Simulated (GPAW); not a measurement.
# BAs: ε₂ on two meshes of k-points

BAs (space group F4̄3m, No. 216); a = 4.777 Å. Two runs with PBE in GPAW differ in the mesh of k-points. The plot shows ε₂, with Lorentzian lines of 0.30 eV full width. The finer run also keeps more bands (28 against 20), which lie too high to show in the plot.

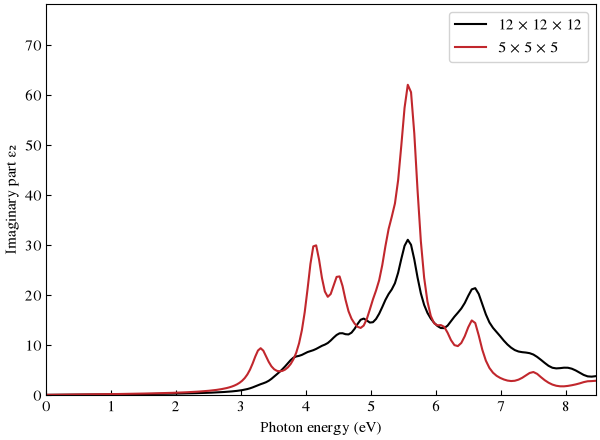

The two curves differ by up to 50 % of the tallest peak. The coarse mesh has peaks at 4.1 and 5.6 eV where the fine one gives less than two thirds of the height. With few points each transition shows as a line of its own, so such peaks belong largely to the sampling, not to the crystal.

Unless a measurement is named, the values are calculated.

Wall times in the study that this comes from, which may hold more runs than are used here (GPAW, PBE, BAs, 2 atoms, cutoff 500 eV), all on 1 thread of Arm Neoverse V2, shared host:

| run | k-mesh | local-field cutoff | wall time |
| --- | --- | --- | --- |
| SCF | 8×8×8 | – | 3.6 s |
| states at fixed density | 12×12×12 | – | 33 s |
| dielectric function | 12×12×12 | 60 eV | 3.8 s |
| states at fixed density | 5×5×5 | – | 3.3 s |
| dielectric function | 5×5×5 | 60 eV | 1.7 s |

Each time is that of one step. Some steps read the files of earlier runs, which need not all be listed here.
